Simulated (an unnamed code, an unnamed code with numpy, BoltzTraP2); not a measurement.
# LuVO4: Seebeck coefficient, 900 K against p-type doping, fitted and tested on a withheld row

System: LuVO4, 2 Lu, 2 V and 8 O in the cell, space group I4_1/amd. Cell as run: a = 5.862, b = 5.862, c = 5.862 Å, angles 106.4, 106.4, 115.8°, 12 atoms. From the study “Carriers in LuVO4”.

Method: DFT PBEsol, scalar-relativistic, plane waves, PAW (unnamed code). Settings shared by all rows: cutoff 420 eV, Gaussian occupations. Semilocal functionals usually give gaps that are too small, and light masses that are too light along with them. Spin–orbit coupling is left out, which can shift and split bands of the heavier elements. The run has no spin, although the cell holds d or f elements that can carry moments. The cell is held at the given size, where this functional leaves a pressure of -2.1 GPa; gaps, masses and elastic constants belong to that cell.

Boltzmann transport in rigid bands with a constant relaxation time, without phonon drag. Mean of the diagonal.

Results; the value marked ? is withheld:

```
p-type doping (cm⁻³)  Seebeck coefficient, 900 K (μV/K)
            1.000e17                             1097.7
            1.000e18                              899.2
            3.000e18                              804.6
            1.000e19                              700.9
            3.000e19                                  ?
            1.000e20                              502.8
            3.000e20                              408.9
            1.000e21                              307.7
```

Q: Fit the rows given and predict the Seebeck coefficient, 900 K at p-type doping = 3.000e19 cm⁻³.

**Law.** For a non-degenerate semiconductor the Seebeck coefficient moves by (k/e) ln 10 = 198 μV/K for each decade of carriers, a straight line in log10 n. Only rows with |S| over 200 μV/K (a picked bound, near the onset of degeneracy) and past any maximum of |S| are used. In symbols, S = c0 + c1 log10 n, with Seebeck coefficient, 900 K in μV/K.

**Fit.** Least squares on 7 rows: the means are 19.1363 for log10 n and 674.543 for the value; the sums about the means are Sxx = 12.325 and Sxy = -2436.77. So c1 = Sxy/Sxx = -197.709 and c0 = 674.543 − c1 × 19.1363 = 4457.96.

```
p-type doping (cm⁻³)  log10 n  computed      fit  computed − fit
            1.000e17       17    1097.7  1096.91            0.79
            1.000e18       18     899.2   899.20            0.00
            3.000e18   18.477     804.6   804.89           -0.29
            1.000e19       19     700.9   701.49           -0.59
            1.000e20       20     502.8   503.78           -0.98
            3.000e20   20.477     408.9   409.47           -0.57
            1.000e21       21     307.7   306.07            1.63
```

The slope is -198 μV/K a decade, 100 % of the non-degenerate 198.

**Prediction.** At p-type doping = 3.000e19 cm⁻³, log10 n = 19.477, so the law predicts 607.18 μV/K. The computed value is 606.3 μV/K, 0.88 below the prediction (0.1 % of it). The row lies between fitted rows, so this is an interpolation. The miss is about equal to the rms residual of the fit, 0.85.

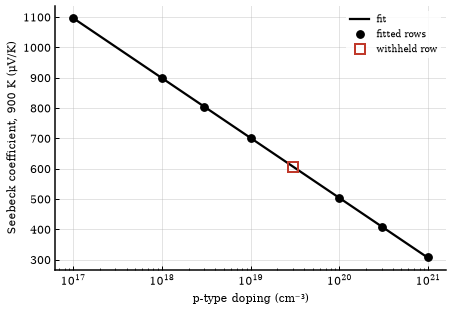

The rows, the fitted law and the withheld row.

Measured cost of this study's runs, whether or not they are used above (unnamed code, PBEsol, LuVO4, 12 atoms, cutoff 420 eV), all on 4 threads of Intel Xeon at 2.50GHz (Skylake/Cascade Lake), shared host:

| run | k-mesh | dense mesh | wall time |
| --- | --- | --- | --- |
| SCF | 4×4×4 | – | 19 s |
| relaxation of atoms | 6×6×6 | – | 2.8 min |
| SCF, dense-mesh levels and bands, from a saved state | 6×6×6 | 10×10×10 | 72 s |
| SCF and states at listed k-points, from a saved state | 6×6×6 | – | 63 s |

Each time is that of one step. Some steps read the files of earlier runs, which need not all be listed here.

[Launcher and loader lines and one remark on files are left out of these logs.]

[Logs are printed without paths, hosts, clocks, repeated set-up lines and the standing remarks that a program may print on its own settings, such as how far it seeks lower states.]

[Hosts, paths, dates, database ids (printed as entryN), source tags and the programs' standing remarks are cut or masked in the printed files.]
